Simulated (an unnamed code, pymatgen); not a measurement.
# Which functional gets the lattice constants of Ti₂O₃ right?

Ti₂O₃ (space group R3̄c, No. 167), with a = 5.126 Å and c = 13.878 Å, as measured (Materials Research Bulletin 11, 1355 (1976)). The cell and the atoms were relaxed at zero pressure with six functionals in the unnamed code.

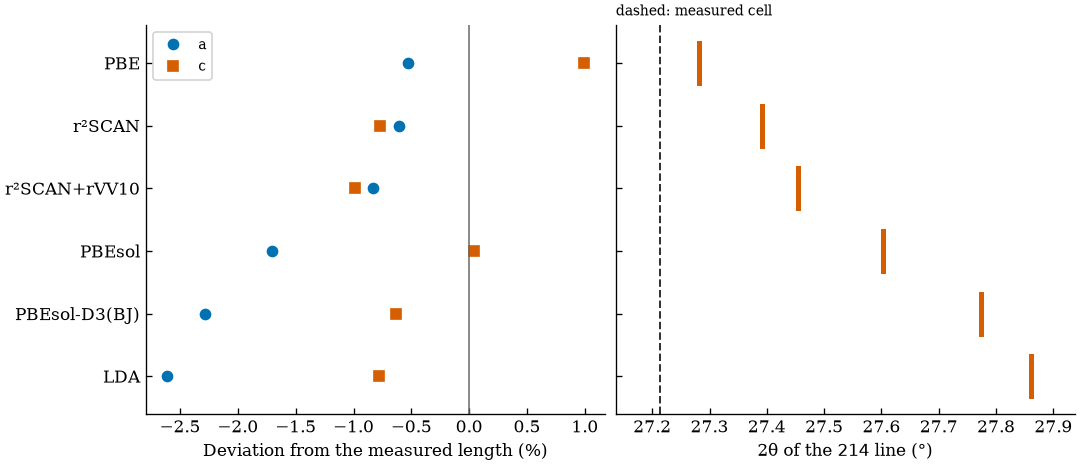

The volume deviates by −5.9 % with LDA, the smallest cell, to −0.1 % with PBE, the largest. LDA, PBEsol and PBE follow in their usual order: LDA binds most strongly, PBE least. The dispersion correction in PBEsol-D3(BJ) makes the cell's volume 1.8 % smaller than with PBEsol alone. In a powder pattern that matters: with Mo Kα radiation (0.7107 Å) the (214) line stands at 27.21° for the measured cell and between 27.28° and 27.86° for the computed ones. The computed cells leave out thermal expansion and zero-point motion, which usually make a real cell slightly larger; the temperature of the measurement isn't recorded.

| functional | a (Å) | c (Å) | volume (%) |
| --- | --- | --- | --- |
| measured | 5.126 | 13.878 |  |
| LDA | 4.992 | 13.770 | −5.9 |
| PBEsol-D3(BJ) | 5.009 | 13.791 | −5.1 |
| PBEsol | 5.039 | 13.884 | −3.3 |
| r²SCAN+rVV10 | 5.083 | 13.742 | −2.6 |
| r²SCAN | 5.095 | 13.771 | −2.0 |
| PBE | 5.099 | 14.016 | −0.1 |

Measured cost of the runs behind these results (Ti2O3), all on 4 threads of Intel Xeon Platinum 8488C (Sapphire Rapids), shared host:

| program | run | level | atoms | k-mesh | cutoff | wall time |
| --- | --- | --- | --- | --- | --- | --- |
| pymatgen | X-ray powder pattern | – | – | – | – | 1.5 s |
| unnamed code | cell relaxation | PBEsol | 10 | 6×6×6 | 420 eV | 16 s |
| unnamed code | cell relaxation | PBE | 10 | 6×6×6 | 420 eV | 15 s |
| unnamed code | cell relaxation | LDA | 10 | 6×6×6 | 420 eV | 12 s |
| unnamed code | cell relaxation | r2SCAN | 10 | 6×6×6 | 500 eV | 24 s |
| unnamed code | cell relaxation | r2SCAN+rVV10 | 10 | 6×6×6 | 500 eV | 35 s |
| unnamed code | cell relaxation | PBEsol-D3(BJ) | 10 | 6×6×6 | 420 eV | 15 s |
